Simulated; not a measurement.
# Band structure of SnO₂

SnO₂ (space group Pnnm, No. 58), with a = 4.788 Å, b = 4.867 Å and c = 3.241 Å. The bands below were taken from an LDA calculation by the program (a plane-wave cutoff of 420 eV and 6 × 6 × 8 k-points). Dots are the computed points. Zero is the top of the valence band.

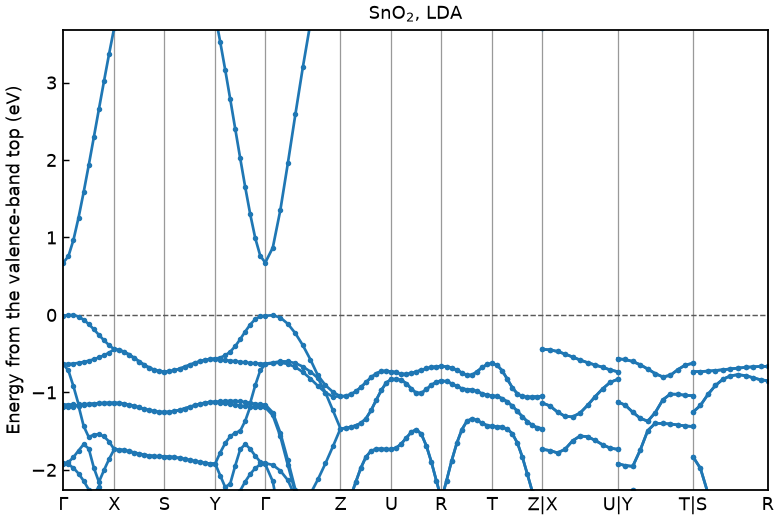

On the lines shown, the highest filled state is between Γ and X (about 20 % of the way from Γ), the lowest empty one at Γ. The gap between them is 0.68 eV and indirect; the smallest vertical gap is 0.69 eV, at Γ. Another maximum, between Γ and Z (about 10 % of the way from Γ), lies only 4 meV lower. Spin–orbit coupling is left out; with Sn in the crystal it would split and shift some of these bands, gaps included. This is not the usual form of SnO₂, which has the space group P4₂/mnm.

The run (SCF and bands, LDA, SnO2, 6 atoms, k-mesh 6×6×8, cutoff 420 eV) took 6.3 s on 1 × NVIDIA H100 80GB HBM3 (shared by up to 6 runs) with 2 threads of AMD EPYC 7R13 (Zen 3), shared host.
